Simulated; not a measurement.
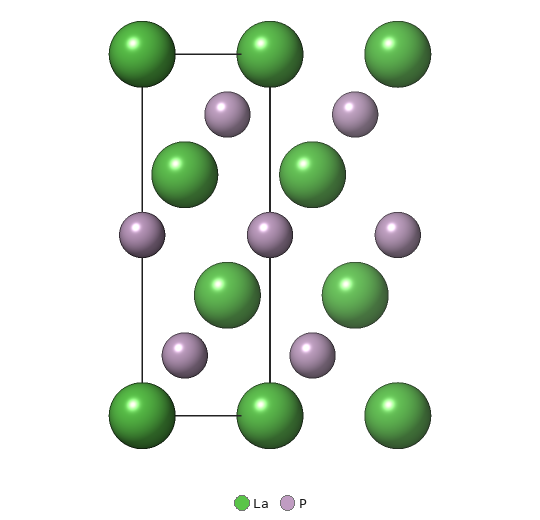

The picture looks along a close-packed row of the hexagonal mesh; [111] points upwards. Every atom sits on one of the three columns of the mesh; call them A, B, C in the order in which they first turn up. The box is the hexagonal cell of the face-centred cubic lattice. The sequence starts with the first layer at or above the cell's origin.

LaP (space group Fm-3m, No. 225): the geometry relaxed with the program, DFT PBE, scalar-relativistic, plane waves, PAW.

Read off the stacking sequence over one period.

La(A) – P(B) – La(C) – P(A) – La(B) – P(C) (six layers in 10.48 Å).

How are the P layers alone stacked?

P layers alone: BAC, the cubic close-packed type.

Which positions between or in the P layers do the other atoms fill?

La: three octahedral sites, counted in one hexagonal cell.

Time and hardware: the PBE cell relaxation behind this (2 atoms in its input) took 28 s of wall time on one thread of Arm Neoverse V1, with a peak memory of 0.41 GiB. The host was shared, and the program was a development build.
